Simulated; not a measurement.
Run report: FeAs, single-point calculation (part 1 of 2)

System: FeAs (P2₁/m, 8 atoms in the cell).
Method: DFT PBE, scalar-relativistic, plane waves, PAW, spin-polarised.

The structure derives from a Materials Project entry. Figures and captions count atoms from 1; the log counts them from 0 in places.

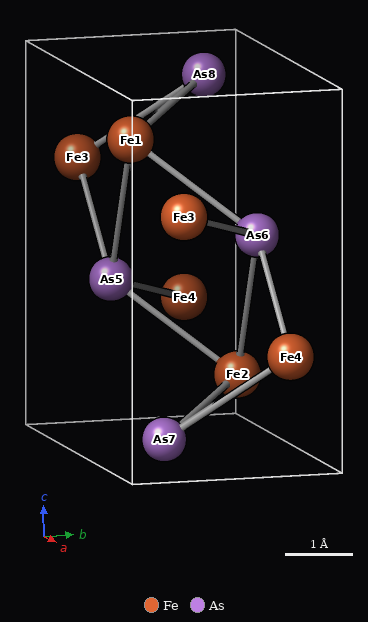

**Figure 1.** The structure as given in the input (ball-and-stick view of the cell of the calculation, seen slightly off an axis; atoms are numbered from 1 in the order of the input). Near neighbours in the crystal (not all of them lie inside the picture): Fe has 6 As at 2.34 to 2.53 Å; As has 6 Fe at 2.34 to 2.53 Å.

Key numbers

```csv
quantity,value
outcome,converged
space group (tolerance 0.01 Å),P2₁/m (11)
electrons treated,124
free energy,−37347.9575 eV
Fermi energy,17.182 eV
gap on the k-point mesh,none (metallic)
net moment of the cell,2.95 μB
integrated absolute moment,3.54 μB
pressure,−0.27 GPa
largest force (length of the vector),0.568 eV/Å
hardware,"2 threads of Arm Neoverse N1, 98 GiB of memory available, shared host"
wall time,5.3 min (CPU time 11 min)
peak memory,1.5 GiB
```

Notes

The electronic state found may not be the lowest one. Warnings of the run: another magnetic order may lie lower.

Input
```yaml
crystal:
  lattice:
    - [5.4655185352, 0.0, 0.0]
    - [0.0, 3.324707573, 0.0]
    - [-0.0066123333, 0.0, 5.9006513515]
  atoms:
    - { symbol: Fe, position: [0.4913637, 0.25, 0.81187723], spin: 1.02 }
    - { symbol: Fe, position: [0.5086363, 0.75, 0.18812277], spin: 1.02 }
    - { symbol: Fe, position: [0.99232788, 0.25, 0.6881457], spin: 1.02 }
    - { symbol: Fe, position: [0.00767212, 0.75, 0.3118543], spin: 1.02 }
    - { symbol: As, position: [0.30628708, 0.25, 0.41969232], spin: -0.05 }
    - { symbol: As, position: [0.69371292, 0.75, 0.58030768], spin: -0.05 }
    - { symbol: As, position: [0.80631846, 0.25, 0.07975854], spin: -0.05 }
    - { symbol: As, position: [0.19368154, 0.75, 0.92024146], spin: -0.05 }
magnetization:
  spin_polarized: true
basis:
  ecutwfc: 420
  fft_grid_basis: typed
kpoints:
  mp_grid: { grid: [6, 10, 6] }
hamiltonian:
  xc: pbe
  pseudopotentials: { kind: paw }
scf:
  occupations: { method: gaussian, width: 0.05 }
output:
  forces: true
  stress: true
  eigenvalues: true
  bader: true
  write_density: true
  volumetric_format: npy
  populations: true
  elf: true
```

Command:
```bash
dft run input.yaml --threads 2 --pin off --max-ram 4096MiB --backend cpu --events-out ev --progress --plain --runs-dir out
```

What the program printed
```
Engine: dft, aarch64-unknown-linux-gnu
Pseudopotentials: kind: paw
Pseudopotential: Fe, paw, valence charge 16, recommended cutoff 420 eV (normal), Fe.paw
Pseudopotential: As, paw, valence charge 15, recommended cutoff 420 eV (normal), As.paw
Functional definition: PBE
  parameter kappa = 0.804
  parameter beta = 0.06672455060314922
  exchange = pbe_x(kappa = kappa, mu = beta*pi^2/3)
  correlation = pbe_c(beta = beta)
Crystal: 8 atoms, lattice volume = 107.222 Å³
Basis set: ecut = 420 eV, 2131 PW (Γ), exchange–correlation on 80×48×80 points (8 copies of the dense FFT grid, shifted against one another)
Bands: 77, of which v1, the nominal top of the filled ones, is band 62 counted from 1 (61 counted from 0)
Symmetry: 4 space group operations
Space group: P21/m (ITA 11), of the structure as read, at distance tolerance 4.8e-5 Å
Magnetic group: BNS 11.50 (UNI 57), of the structure as read, at distance tolerance 4.8e-5 Å
k-points: 120 of 360
Non-local potential: Fe, projectors of the file, l = 0: 3, l = 1: 2, l = 2: 3, l = 3: 1
Non-local potential: As, projectors of the file, l = 0: 2, l = 1: 2, l = 2: 3, l = 3: 1
PAW form: soft (Blöchl's): semilocal exchange-correlation on the pseudo side does not see the compensation charge
PAW one-centre angular grid: Fe, 590 points (default); XC on 64 Gauss nodes
PAW one-centre angular grid: As, 590 points (default); XC on 64 Gauss nodes
Initial density: superposition of atomic densities (chi_scale 0.1, normalization cell)
Starting moments: Σ|m| = 4.28 μB on 8 of 8 sites
Initial wavefunctions: pseudopotential atomic-orbital guess
Functional: x = pbe(κ = 0.804, μ = 0.2195149727645171), c = pbe(β = 0.06672455060314922)
iter 1 solved again at ethr=1.53e-3 eV; its pass at ethr=3.10e-3 eV (dr2=1.89e0 eV) is discarded
SCF iter   1: F=—  HF=-37337.499817 eV  |F-HF|=—  |Δ(HF+E_count)|=         —  Δρ=2.84e-2 (↑2.84e-2 ↓2.65e-2)  dr2=1.91e0  dr2_m=2.08e-1  M=3.135 μB ∫|m|=3.762 μB  β_m=0.30  ethr=1.53e-3  ⟨swp⟩=1.4  Hψ=79702  notcnv=0
Mixer restart at iter 1: flushing history
preconditioner: auto → Kerker (q_TF=auto, 2.795 Å⁻¹)  [metal: Δε(μ)=0.003 eV  Ē_g=7.648 eV  σ=0.050 eV  W_gap=0.03  n_scr=38 (ndim 8)  ℏωp=25.9 eV  f_vac=0.000  D(μ)=7.56/eV (n_scr^D=74)]
spin=Collinear: Kerker preconditioning applied to the charge; magnetization (m = ρ↑ − ρ↓) channel mixes plain (no charge-response kernel on spin).
SCF iter   2: F=—  HF=-37341.742585 eV  |F-HF|=—  |Δ(HF+E_count)|=    4.24e0  Δρ=2.12e-2 (↑1.89e-2 ↓2.12e-2)  dr2=1.59e0  dr2_m=1.22e-1  M=3.121 μB ∫|m|=3.766 μB  β_m=0.65  ethr=1.53e-3  ⟨swp⟩=2.0  Hψ=21931  notcnv=0  defer=1
SCF iter   3: F=—  HF=-37347.247829 eV  |F-HF|=—  |Δ(HF+E_count)|=    5.51e0  Δρ=1.43e-2 (↑1.05e-2 ↓1.43e-2)  dr2=9.14e-1  dr2_m=3.94e-2  M=2.974 μB ∫|m|=3.609 μB  β_m=0.82  ethr=1.28e-3  ⟨swp⟩=3.0  Hψ=28963  notcnv=0
SCF iter   4: F=—  HF=-37347.814051 eV  |F-HF|=—  |Δ(HF+E_count)|=   5.66e-1  Δρ=7.60e-3 (↑7.60e-3 ↓6.37e-3)  dr2=2.91e-1  dr2_m=5.12e-3  M=2.932 μB ∫|m|=3.523 μB  β_m=0.74  ethr=7.37e-4  ⟨swp⟩=2.9  Hψ=28897  notcnv=0  defer=1625
SCF iter   5: F=—  HF=-37347.936378 eV  |F-HF|=—  |Δ(HF+E_count)|=   1.22e-1  Δρ=5.89e-3 (↑4.57e-3 ↓5.89e-3)  dr2=8.53e-2  dr2_m=6.03e-4  M=2.868 μB ∫|m|=3.430 μB  β_m=0.87  ethr=2.35e-4  ⟨swp⟩=3.0  Hψ=28413  notcnv=0  defer=1625
SCF iter   6: F=—  HF=-37347.957406 eV  |F-HF|=—  |Δ(HF+E_count)|=   2.10e-2  Δρ=3.93e-3 (↑2.97e-3 ↓3.93e-3)  dr2=4.01e-2  dr2_m=2.75e-4  M=2.906 μB ∫|m|=3.479 μB  β_m=0.94  ethr=6.88e-5  ⟨swp⟩=2.4  Hψ=28016  notcnv=0  defer=1662
SCF iter   7: F=—  HF=-37347.957255 eV  |F-HF|=—  |Δ(HF+E_count)|=   1.51e-4  Δρ=9.65e-4 (↑4.57e-4 ↓9.65e-4)  dr2=1.98e-3  dr2_m=1.26e-4  M=2.939 μB ∫|m|=3.525 μB  β_m=0.94  ethr=3.24e-5  ⟨swp⟩=2.8  Hψ=32996  notcnv=0  defer=1662
SCF iter   8: F=—  HF=-37347.957619 eV  |F-HF|=—  |Δ(HF+E_count)|=   3.63e-4  Δρ=5.35e-4 (↑5.35e-4 ↓5.15e-4)  dr2=9.22e-4  dr2_m=6.81e-6  M=2.951 μB ∫|m|=3.544 μB  β_m=0.75  ethr=1.60e-6  ⟨swp⟩=2.0  Hψ=34891  notcnv=0  defer=1662
SCF iter   9: F=—  HF=-37347.957497 eV  |F-HF|=—  |Δ(HF+E_count)|=   1.22e-4  Δρ=2.70e-4 (↑2.70e-4 ↓2.25e-4)  dr2=2.22e-4  dr2_m=1.07e-6  M=2.952 μB ∫|m|=3.546 μB  β_m=0.80  ethr=7.43e-7  ⟨swp⟩=2.0  Hψ=22288  notcnv=0  defer=1662
SCF iter  10: F=—  HF=-37347.957535 eV  |F-HF|=—  |Δ(HF+E_count)|=   3.82e-5  Δρ=6.37e-5 (↑5.32e-5 ↓6.37e-5)  dr2=1.49e-5  dr2_m=8.60e-8  M=2.951 μB ∫|m|=3.546 μB  β_m=0.90  ethr=1.79e-7  ⟨swp⟩=2.0  Hψ=21993  notcnv=0  defer=1662
SCF iter  11: F=—  HF=-37347.957540 eV  |F-HF|=—  |Δ(HF+E_count)|=   5.03e-6  Δρ=2.38e-5 (↑1.25e-5 ↓2.38e-5)  dr2=1.37e-6  dr2_m=4.84e-8  M=2.951 μB ∫|m|=3.545 μB  β_m=0.95  ethr=1.20e-8  ⟨swp⟩=2.0  Hψ=22827  notcnv=0  defer=1662
SCF iter  12: F=—  HF=-37347.957540 eV  |F-HF|=—  |Δ(HF+E_count)|=   3.88e-7  Δρ=1.14e-5 (↑2.66e-6 ↓1.14e-5)  dr2=2.41e-7  dr2_m=2.17e-8  M=2.950 μB ∫|m|=3.544 μB  β_m=0.97  ethr=1.10e-9  ⟨swp⟩=2.0  Hψ=23938  notcnv=0  defer=1662
SCF iter  13: F=—  HF=-37347.957540 eV  |F-HF|=—  |Δ(HF+E_count)|=   1.95e-8  Δρ=3.95e-6 (↑2.94e-6 ↓3.95e-6)  dr2=4.33e-8  dr2_m=5.14e-10  M=2.950 μB ∫|m|=3.544 μB  β_m=0.99  ethr=1.94e-10  ⟨swp⟩=2.0  Hψ=22234  notcnv=0  defer=1662
SCF iter  14: F=—  HF=-37347.957540 eV  |F-HF|=—  |Δ(HF+E_count)|=   8.16e-9  Δρ=3.20e-6 (↑1.78e-6 ↓3.20e-6)  dr2=2.65e-8  dr2_m=6.69e-10  M=2.950 μB ∫|m|=3.544 μB  β_m=0.98  ethr=3.49e-11  ⟨swp⟩=1.1  Hψ=18517  notcnv=0  defer=1662
SCF iter  15: F=-37347.957540 eV  HF=-37347.957540 eV  |F-HF|=4.92e-8  |Δ(HF+E_count)|=  8.37e-10  Δρ=3.97e-6 (↑1.88e-6 ↓3.97e-6)  dr2=4.98e-8  dr2_m=1.17e-9  M=2.950 μB ∫|m|=3.544 μB  ethr=2.14e-11  ⟨swp⟩=7.4  Hψ=66973  notcnv=0
SCF 1 converged in 15 iterations: F = -37347.957540 eV  dr2 = 4.98e-8
  greatest PAW one-centre occupation: 1.001 electrons in one spin orbital (limit 2), on the Fe atom at site 1 (counted from 0), in its partial waves of l = 1
```

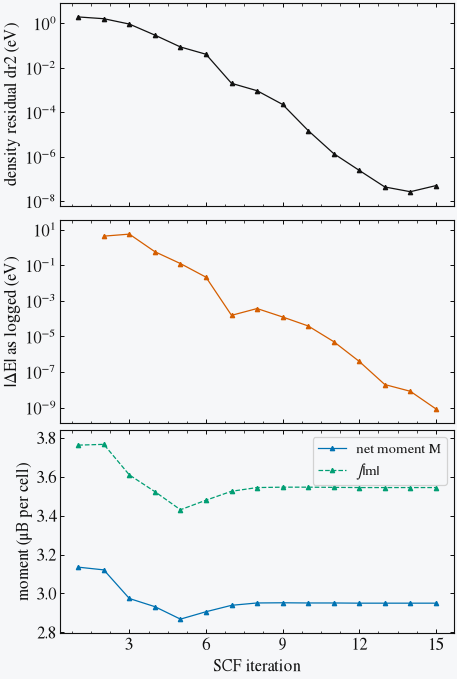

**Figure 2.** Convergence of the self-consistent field: density residual dr2, size of the energy change and magnetic moment against the SCF iteration. The residual falls almost steadily, with no more than small rises. The net moment goes from 3.1 to 3.0 μB per cell.

```
WARN: an SCF from ferrimagnetic starting moments (-1.02, 1.02, -1.02, 1.02, -0.05, -0.05, -0.05, -0.05 Bohr magnetons, atom by atom) was not made, by what the run has read of turns of its moments that order reads lower: the deck asks for what bars it, or types moments that do (magnetization.spin_polarized, in the input reference, names some of the keys), or the run goes by scf.lower_state_search: light, the default, which as a rule tries one only behind a close that has lost an order of both signs, or on which an open d or half-filled 4f shell of a PAW file has lost a moment that was set nearer to Hund's than to what is left; or, under a Hubbard U, one that names an f shell that the input leaves bare beside given moments, or a larger moment for a shell of low spin that is given one. standard, with a start from the atoms, tries one behind each close (in a relaxation, ahead of its steps or at their end). To set out from that order, type those moments (crystal.atoms[].spin; where shells were raised to Hund's moment, beside crystal.symmetry.detect: false) under scf.lower_state_search: light. The bands of the close that named these starting moments, or of the one ahead of a search that led to it (under cold or Methfessel-Paxton smearing those of the Gaussian ahead of it) read a cost of -55.37 meV for the turn to them, carried on from a small turn (-55.37 by the pairs of d shells alone)
SCF converged after 15 iterations
Magnetization: 2.9501 μB (63.4751 up, 60.5249 down)
Absolute magnetization: 3.5431 μB (∫|ρ↑−ρ↓|, with the PAW one-centre terms)
Spin contamination: 0.0625 ħ² per cell (⟨S²⟩ above its minimum at these occupations)
Per-site moments (μB) at R_I (Å): [(0.7818363294211951, 0.9634876050873957), (0.781836329421195, 0.9634876050873957), (0.7817568763323814, 0.9638557216208862), (0.7817568763323813, 0.9638557216208865), (-0.030968053872435248, 0.9638557216208862), (-0.03096805387243542, 0.9638557216208865), (-0.03097336792230965, 0.9634876050873957), (-0.03097336792230952, 0.9634876050873957)]
Free energy (F): -37347.957540 eV
Harris-Foulkes:  -37347.957540 eV  (|F-HF|=4.92e-8)
Internal energy: -37347.949909 eV  (E = F + TS)
E sigma→0 (E₀):  -37347.953724 eV
Entropy (-TS):   -0.007631 eV (-0.954 meV/atom)
Fermi energy:    17.181755 eV
--- Per-component energies (eV) ---
  E_band       = -1492.626434
  E_kinetic    = 1839.408814
  E_local      = -14178.064124  (includes V_loc(G=0)·N_el)
  E_nonlocal   = -1806.818287
  E_hartree    = 6931.835734
  E_xc         = -795.024735
  E_vxc        = -933.922172  (∫ρ·V_xc dr)
  E_paw        = -12811.439986  (= ΣΔE_a)
  E_vpaw       = -276.906170  (= ΣTr[D̂ρ^β])
  E_aug_tail   = 0.003189  (compensation charges beyond the density's cutoff)
  E_ewald      = -16527.850514
  E_smearing   = -0.007631  (= −TS)
  E_closure    = 0.000000  (closes the sum)
  Σ components = -37347.957540   (vs F -37347.957540, Δ=0.00e0)
--- Forces (eV/Å), atoms counted from 1 ---
  atom   1  Fe     0.33247672     0.00000000    -0.46053741
  atom   2  Fe    -0.33247672    -0.00000000     0.46053741
  atom   3  Fe     0.26036499    -0.00000000     0.45109137
  atom   4  Fe    -0.26036499     0.00000000    -0.45109137
  atom   5  As    -0.10347126    -0.00000000     0.14855908
  atom   6  As     0.10347126     0.00000000    -0.14855908
  atom   7  As    -0.10325517     0.00000000    -0.12597924
  atom   8  As     0.10325517    -0.00000000     0.12597924
  max |Σ_I F_I| component: 8.33e-17 eV/Å
```
